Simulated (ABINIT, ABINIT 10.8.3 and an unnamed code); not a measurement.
## CaO2 (I4/mmm): one GW calculation in two programs

Aim: repeat a many-body step on CaO2 (I4/mmm) in a second program.

Method: PBEsol and many-body steps on it, plane waves, in ABINIT 10.8.3 and the unnamed code.

## 1. Starting point

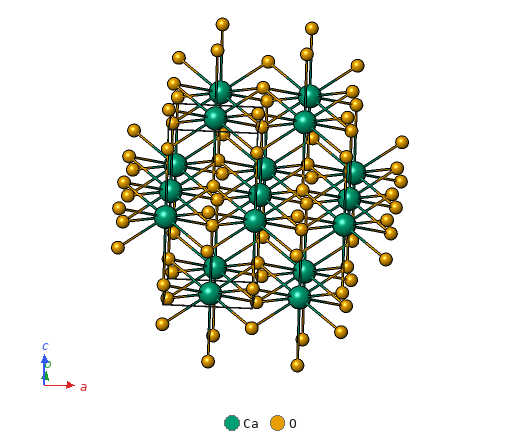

Start, viewed slightly off an axis; calcium teal, oxygen orange. 2×2×1 cells are drawn. This picture shows the conventional cell, with its axes. Some periodic images of atoms are drawn too.

The cell and positions are those that the Materials Project relaxed with its own functionals (PBE, PBE+U or r2SCAN), kept fixed.

## 2. Empty states on the mesh, 4×4×4 mesh, 77 bands

This step: ABINIT 10.8.3; DFT, PBEsol, plane waves, norm-conserving pseudopotentials.

The sums over transitions need many empty states on a uniform mesh; this step solves for them.

The input, run.abi:

```
acell 3*1.0 Angstrom
rprim 
  -1.640122151100 1.640122151100 3.357568460000
  1.640122151100 -1.640122151100 3.357568460000
  1.640122151100 1.640122151100 -3.357568460000
ntypat 2
znucl 20 8
natom 3
typat 1 2 2
xred 
  0.500000000000 0.500000000000 0.000000000000
  0.887950980000 0.887950980000 0.000000000000
  0.112049020000 0.112049020000 0.000000000000
pp_dirpath "pseudos"
pseudos "Ca.upf, O.upf"
ecut 36
ngkpt 4 4 4
nshiftk 1
shiftk 0 0 0
kptopt 1
chksymbreak 0
irdden 1
istwfk *1
nband 77
prtvol 0
optdriver 6
gwr_task "HDIAGO"
paral_kgb 0
occopt 1
indata_prefix "in"
outdata_prefix "out"
tmpdata_prefix "tmp"
```

Started as:

```bash
OMP_NUM_THREADS=1 mpirun -n 4 abinit run.abi > log
```

What it wrote:

```text
.Version 10.8.3 of ABINIT. v10.8.2 released Aug 2026.

 Symmetries : space group I4/m m m (#139); Bravais tI (body-center tetrag.)
[... echo of the input left out ...]
== DATASET  1 ==================================================================
-   mpi_nproc: 4, omp_nthreads: 1 (-1 if OMP is not activated)

--- !DatasetInfo
iteration_state: {dtset: 1, }
dimensions: {natom: 3, nkpt: 13, mband: 77, nsppol: 1, nspinor: 1, nspden: 1, mpw: 2540, }
cutoff_energies: {ecut:  36.0, pawecutdg:  -1.0, }
[...]
Indirect band gap semiconductor
 Fundamental gap:     2.935 (eV)
   VBM:     5.158 (eV) at k: [ 5.0000E-01,  5.0000E-01,  5.0000E-01]
   CBM:     8.093 (eV) at k: [-2.5000E-01, -2.5000E-01,  2.5000E-01]
 Direct gap:         2.936 (eV) at k: [ 5.0000E-01,  5.0000E-01,  5.0000E-01]

== END DATASET(S) ==============================================================
================================================================================

 -outvars: echo values of variables after computation  --------
           etotal      0.0000000000E+00
            nband          77
             nkpt          13
          spgroup         139
 [... the other variables as echoed above ...]

 Calculation completed.
```

It took 46 s on 4 MPI ranks of Arm Neoverse V2, shared host; peak memory 1.6 GiB.

Numbers from this step:

| Property | Result |
| --- | --- |
| gap | 2.935 eV |
| k of the valence top | 0.5, 0.5, 0.5 |
| k of the conduction bottom | -0.25, -0.25, 0.25 |
| least direct gap | 2.936 eV |
| k points computed | 13 |
| lowest point of the top converged band, above the valence top | 66.9333 eV |

On this mesh the gap is 2.935 eV.

The density comes from a self-consistent run that is not shown.

## 3. Screening, 4×4×4 mesh, 34 bands, screening to 114.3 eV

The RPA dielectric matrix is built and inverted for each q.

This step: RPA screening on PBEsol, plane waves, norm-conserving pseudopotentials.

Edit run.abi of step 2 so:

```diff
@@ -21,10 +21,11 @@
 chksymbreak 0
-irdden 1
 istwfk *1
-nband 77
-prtvol 0
-optdriver 6
-gwr_task "HDIAGO"
-paral_kgb 0
 occopt 1
+irdwfk 1
+optdriver 3
+nband 34
+ecuteps 4.2
+inclvkb 2
+awtr 1
+symchi 1
 indata_prefix "in"
```

What it wrote:

```text
.Version 10.8.3 of ABINIT. v10.8.2 released Aug 2026.

 Symmetries : space group I4/m m m (#139); Bravais tI (body-center tetrag.)
[... echo of the input left out ...]
== DATASET  1 ==================================================================
-   mpi_nproc: 4, omp_nthreads: 1 (-1 if OMP is not activated)

--- !DatasetInfo
iteration_state: {dtset: 1, }
dimensions: {natom: 3, nkpt: 13, mband: 34, nsppol: 1, nspinor: 1, nspden: 1, mpw: 2540, }
cutoff_energies: {ecut:  36.0, pawecutdg:  -1.0, }
electrons: {nelect:   2.20000000E+01, charge:   0.00000000E+00, occopt:   1.00000000E+00, tsmear:   1.00000000E-02, }

 SCREENING: Calculation of the susceptibility and dielectric matrices

 Based on a program developped by R.W. Godby, V. Olevano, G. Onida, and L. Reining.
 Incorporated in ABINIT by V. Olevano, G.-M. Rignanese, and M. Torrent.
.Using double precision arithmetic ; gwpc =  8

[... cell and pseudopotentials left out ...]
--------------------------------------------------------------------------------

 ==== K-mesh for the wavefunctions ====
 Number of points in the irreducible wedge :    13
[... list of points left out ...]
 Together with 16 symmetry operations and time-reversal symmetry
 yields    64 points in the full Brillouin Zone.

 ==== Q-mesh for the screening function ====
 Number of points in the irreducible wedge :    13
[... list of points left out ...]
 Together with 16 symmetry operations and time-reversal symmetry
 yields    64 points in the full Brillouin Zone.

 setmesh: FFT mesh size selected  =    72x   72x   72
          total number of points  =       373248

 vcoul_init : cutoff-mode = AUXILIARY_FUNCTION
 q-points for optical limit:   1
     1)      0.000010    0.000020    0.000030

- screening: taking advantage of time-reversal symmetry
- Maximum band index for partially occupied states nbvw = 11
- Remaining bands to be divided among processors   nbcw = 23
- Number of bands treated by each node ~5

 Number of electrons calculated from density =   22.0000; Expected =   22.0000
 average of density, n =  0.090238
 r_s =    1.3831
 omega_plasma =   28.9768 [eV]

 calculating chi0 at frequencies [eV] :
  1    0.000000E+00    0.000000E+00
  2    0.000000E+00    2.897677E+01

--------------------------------------------------------------------------------
  q-point number  1        q = ( 0.000000, 0.000000, 0.000000) [r.l.u.]
--------------------------------------------------------------------------------
[... chi0 elements left out ...]
 For q-point:  0.000010 0.000020 0.000030
  dielectric constant =   3.3254
  dielectric constant without local fields =   3.5928

  Average fulfillment of the sum rule on Im[epsilon] for q-point    1 :     32.21  [%]
[... wings left out ...]
  q-point number  2        q = ( 0.250000, 0.000000, 0.000000) [r.l.u.]
--------------------------------------------------------------------------------
[... chi0 elements left out ...]
  Average fulfillment of the sum rule on Im[epsilon] for q-point    2 :     52.86  [%]

 [... 11 further q-points ...]
```

Wall time 2.1 min (4 MPI ranks); peak memory 5.7 GiB; 8.3 min of CPU time.

Numbers from this step:

| Quantity | Value |
| --- | --- |
| ε∞ with local fields, on this mesh, along the program's q direction | 3.325 |
| the same without local fields | 3.593 |
| plasma frequency | 28.98 eV |
| plane waves in the screening matrix | 105 |

Local fields lower ε∞ by 7 %. On a Γ-centred mesh this coarse the value itself is usually too large, while a short band sum pulls it down.

## 4. ABINIT, norm-conserving, Godby-Needs plasmon pole

The self-energy is evaluated for the states that the input lists, and the levels follow from it, in one-shot runs by the linearised quasiparticle equation.

This step: G0W0 on PBEsol, plane waves, norm-conserving pseudopotentials.

Edit run.abi of step 3 so:

```diff
@@ -24,8 +24,19 @@
 irdwfk 1
-optdriver 3
+optdriver 4
 nband 34
+gwcalctyp 0
+ecutsigx 36
+symsigma 1
+nkptgw 3
+kptgw 
+  0.5000000000 0.5000000000 0.5000000000
+  -0.2500000000 -0.2500000000 0.2500000000
+  0.0000000000 0.0000000000 0.0000000000
+bdgw 
+  10 13
+  10 13
+  10 13
 ecuteps 4.2
-inclvkb 2
-awtr 1
-symchi 1
+irdscr 1
+ppmodel 1
 indata_prefix "in"
```

What it wrote:

```text
.Version 10.8.3 of ABINIT. v10.8.2 released Aug 2026.

 Symmetries : space group I4/m m m (#139); Bravais tI (body-center tetrag.)
[... echo of the input left out ...]
== DATASET  1 ==================================================================
-   mpi_nproc: 4, omp_nthreads: 1 (-1 if OMP is not activated)

--- !DatasetInfo
iteration_state: {dtset: 1, }
dimensions: {natom: 3, nkpt: 13, mband: 34, nsppol: 1, nspinor: 1, nspden: 1, mpw: 2540, }
cutoff_energies: {ecut:  36.0, pawecutdg:  -1.0, }
electrons: {nelect:   2.20000000E+01, charge:   0.00000000E+00, occopt:   1.00000000E+00, tsmear:   1.00000000E-02, }

 SIGMA: Calculation of the GW corrections

 Based on a program developped by R.W. Godby, V. Olevano, G. Onida, and L. Reining.
 Incorporated in ABINIT by V. Olevano, G.-M. Rignanese, and M. Torrent.
.Using double precision arithmetic ; gwpc =  8

[... cell and pseudopotentials left out ...]
--------------------------------------------------------------------------------

 ==== K-mesh for the wavefunctions ====
 Number of points in the irreducible wedge :    13
[... list of points left out ...]
 Together with 16 symmetry operations and time-reversal symmetry
 yields    64 points in the full Brillouin Zone.

 ==== Q-mesh for screening function ====
 Number of points in the irreducible wedge :    13
[... list of points left out ...]
 Together with 16 symmetry operations and time-reversal symmetry
 yields    64 points in the full Brillouin Zone.

 vcoul_init : cutoff-mode = AUXILIARY_FUNCTION
 q-points for optical limit:   1
     1)      0.000010    0.000020    0.000030
 setmesh: FFT mesh size selected  =   120x  120x  120
          total number of points  =      1728000

 Number of electrons calculated from density =   22.0000; Expected =   22.0000
 average of density, n =  0.090238
 r_s =    1.3831
 omega_plasma =   28.9768 [eV]

 === KS Band Gaps ===
  >>>> For spin  1
   Minimum direct gap =   2.9358 [eV], located at k-point      :   0.5000  0.5000  0.5000
   Fundamental gap    =   2.9348 [eV], Top of valence bands at :   0.5000  0.5000  0.5000
                                       Bottom of conduction at :  -0.2500 -0.2500  0.2500
 SIGMA fundamental parameters:
 PLASMON POLE MODEL  1
 number of plane-waves for SigmaX                 2525
 number of plane-waves for SigmaC and W            105
 number of plane-waves for wavefunctions          2525
 number of bands                                    34
 number of independent spin polarizations            1
 number of spinorial components                      1
 number of k-points in IBZ                          13
 number of q-points in IBZ                          13
 number of symmetry operations                      16
 number of k-points in BZ                           64
 number of q-points in BZ                           64
 number of frequencies for dSigma/dE                 9
 frequency step for dSigma/dE [eV]                0.25
 number of omega for Sigma on real axis              0
 max omega for Sigma on real axis  [eV]           0.00
 zcut for avoiding poles [eV]                     0.10

 EPSILON^-1 parameters (SCR file):
 dimension of the eps^-1 matrix on file            105
 dimension of the eps^-1 matrix used               105
 number of plane-waves for wavefunctions          2525
 number of bands                                    34
 number of q-points in IBZ                          13
 number of frequencies                               2
 number of real frequencies                          1
 number of imag frequencies                          1

 matrix elements of self-energy operator (all in [eV])

 Perturbative Calculation

--- !SelfEnergy_ee
iteration_state: {dtset: 1, }
kpoint     : [   0.500,    0.500,    0.500, ]
spin       : 1
KS_gap     :    2.936
QP_gap     :    5.807
Delta_QP_KS:    2.872
data: !SigmaeeData |
     Band     E0 <VxcDFT>   SigX SigC(E0)      Z dSigC/dE  Sig(E)    E-E0       E
       10   5.158 -20.226 -25.887   5.021   0.797  -0.255 -20.736  -0.510   4.648
       11   5.158 -20.226 -25.887   5.021   0.797  -0.255 -20.736  -0.510   4.648
       12   8.094 -17.996 -11.681  -3.391   0.808  -0.238 -15.634   2.362  10.455
       13   8.174 -12.356  -6.121  -3.488   0.860  -0.163  -9.994   2.361  10.536

--- !SelfEnergy_ee
iteration_state: {dtset: 1, }
kpoint     : [  -0.250,   -0.250,    0.250, ]
spin       : 1
KS_gap     :    3.467
QP_gap     :    6.497
Delta_QP_KS:    3.030
data: !SigmaeeData |
     Band     E0 <VxcDFT>   SigX SigC(E0)      Z dSigC/dE  Sig(E)    E-E0       E
       10   4.626 -19.468 -25.190   4.965   0.798  -0.253 -20.072  -0.604   4.021
       11   4.626 -19.468 -25.190   4.965   0.798  -0.253 -20.072  -0.604   4.021
[...]
--- !SelfEnergy_ee
iteration_state: {dtset: 1, }
kpoint     : [   0.000,    0.000,    0.000, ]
spin       : 1
KS_gap     :    4.770
QP_gap     :    8.097
Delta_QP_KS:    3.327
data: !SigmaeeData |
     Band     E0 <VxcDFT>   SigX SigC(E0)      Z dSigC/dE  Sig(E)    E-E0       E
[...]
11   4.019 -18.590 -24.397   4.903   0.799  -0.252 -19.312  -0.722   3.297
       12   8.788 -13.094  -6.455  -3.597   0.856  -0.168 -10.489   2.605  11.394
       13   9.572 -20.399 -12.835  -3.859   0.795  -0.257 -17.452   2.947  12.519

== END DATASET(S) ==============================================================
================================================================================

 -outvars: echo values of variables after computation  --------
           etotal      0.0000000000E+00
            nband          34
             nkpt          13
          spgroup         139
 [... the other variables as echoed above ...]

 Calculation completed.
```

It took 34 s on 4 MPI ranks; peak memory 7.8 GiB; 2.2 min of CPU time.

Numbers from this step:

| Quantity | Value |
| --- | --- |
| G0W0 gap on the points computed | 5.807 eV |
| starting gap on the mesh | 2.935 eV |
| k of the valence top | 0.5, 0.5, 0.5 |
| k of the conduction bottom | 0.5, 0.5, 0.5 |
| Z at the valence top | 0.797 |
| Z at the conduction bottom | 0.808 |
| least direct G0W0 gap on the computed points | 5.807 eV |

The gap on the mesh goes from 2.93 eV to 5.81 eV, a correction of +2.87 eV.

## 5. Screening, 4×4×4 mesh, 34 bands, screening to 114.3 eV

This step: RPA screening on PBEsol, plane waves, norm-conserving pseudopotentials.

Edit run.abi of step 4 so:

```diff
@@ -24,19 +24,14 @@
 irdwfk 1
-optdriver 4
+optdriver 3
 nband 34
-gwcalctyp 0
-ecutsigx 36
-symsigma 1
-nkptgw 3
-kptgw 
-  0.5000000000 0.5000000000 0.5000000000
-  -0.2500000000 -0.2500000000 0.2500000000
-  0.0000000000 0.0000000000 0.0000000000
-bdgw 
-  10 13
-  10 13
-  10 13
 ecuteps 4.2
-irdscr 1
-ppmodel 1
+inclvkb 2
+awtr 1
+symchi 1
+gwcalctyp 2
+nfreqre 16
+freqremax 40 eV
+nfreqim 8
+spmeth 1
+nomegasf 120
 indata_prefix "in"
```

What it wrote:

```text
.Version 10.8.3 of ABINIT. v10.8.2 released Aug 2026.

 Symmetries : space group I4/m m m (#139); Bravais tI (body-center tetrag.)
[... echo of the input left out ...]
== DATASET  1 ==================================================================
-   mpi_nproc: 4, omp_nthreads: 1 (-1 if OMP is not activated)

--- !DatasetInfo
iteration_state: {dtset: 1, }
dimensions: {natom: 3, nkpt: 13, mband: 34, nsppol: 1, nspinor: 1, nspden: 1, mpw: 2540, }
cutoff_energies: {ecut:  36.0, pawecutdg:  -1.0, }
electrons: {nelect:   2.20000000E+01, charge:   0.00000000E+00, occopt:   1.00000000E+00, tsmear:   1.00000000E-02, }

 SCREENING: Calculation of the susceptibility and dielectric matrices

 Based on a program developped by R.W. Godby, V. Olevano, G. Onida, and L. Reining.
 Incorporated in ABINIT by V. Olevano, G.-M. Rignanese, and M. Torrent.
.Using double precision arithmetic ; gwpc =  8

[... cell and pseudopotentials left out ...]
--------------------------------------------------------------------------------

 ==== K-mesh for the wavefunctions ====
 Number of points in the irreducible wedge :    13
[... list of points left out ...]
 Together with 16 symmetry operations and time-reversal symmetry
 yields    64 points in the full Brillouin Zone.

 ==== Q-mesh for the screening function ====
 Number of points in the irreducible wedge :    13
[... list of points left out ...]
 Together with 16 symmetry operations and time-reversal symmetry
 yields    64 points in the full Brillouin Zone.

 setmesh: FFT mesh size selected  =    72x   72x   72
          total number of points  =       373248

 vcoul_init : cutoff-mode = AUXILIARY_FUNCTION
 q-points for optical limit:   1
     1)      0.000010    0.000020    0.000030

- screening: taking advantage of time-reversal symmetry
- Maximum band index for partially occupied states nbvw = 11
- Remaining bands to be divided among processors   nbcw = 23
- Number of bands treated by each node ~5

 Number of electrons calculated from density =   22.0000; Expected =   22.0000
 average of density, n =  0.090238
 r_s =    1.3831
 omega_plasma =   28.9768 [eV]

 calculating chi0 at frequencies [eV] :
  1    0.000000E+00    0.000000E+00
  2    2.666667E+00    0.000000E+00
  3    5.333333E+00    0.000000E+00
[...]
23    0.000000E+00    7.379880E+01
 24    0.000000E+00    1.039095E+02

--------------------------------------------------------------------------------
  q-point number  1        q = ( 0.000000, 0.000000, 0.000000) [r.l.u.]
--------------------------------------------------------------------------------
[... chi0 elements left out ...]
  [... further frequencies ...]

 No. of calculated frequencies >  15, stop printing
 For q-point:  0.000010 0.000020 0.000030
  dielectric constant =   3.3328
  dielectric constant without local fields =   3.6005

  Average fulfillment of the sum rule on Im[epsilon] for q-point    1 :     32.21  [%]
[... wings left out ...]
  q-point number  2        q = ( 0.250000, 0.000000, 0.000000) [r.l.u.]
--------------------------------------------------------------------------------
[... chi0 elements left out ...]
  [... further frequencies ...]

 No. of calculated frequencies >  15, stop printing
  Average fulfillment of the sum rule on Im[epsilon] for q-point    2 :     52.86  [%]

 [... 11 further q-points ...]
```

Wall time 2.1 min (4 MPI ranks); peak memory 5.8 GiB; 8.2 min of CPU time.

Numbers from this step:

```
ε∞ with local fields, on this mesh, along the program's q direction : 3.333
the same without local fields                                       : 3.600
plasma frequency                                                    : 28.98 eV
plane waves in the screening matrix                                 : 105
```

(Part 1 of 3 ends here.)

[Paths, hosts, dates, memory and timing lines, banners, echoed tables and standing remarks are left out of the program output.]

[Logs are printed without paths, hosts, clocks, repeated set-up lines and the standing remarks that a program may print on its own settings, such as how far it seeks lower states.]

[Runs of the session that timed out or met a known fault of the program may be left out.]

[Hosts, paths, dates, database ids (printed as entryN), source tags and the programs' standing remarks are cut or masked in the printed files.]

[G0W0 gaps are taken among the corrected bands and points alone; a level outside them can change the order at an edge.]

[Where the unnamed code stands beside ABINIT at settings called matched, ABINIT's density can come from a denser mesh and the files from another edition; pairs whose starting gaps differed by over 0.03 eV were left out, so agreement reads better than it is.]
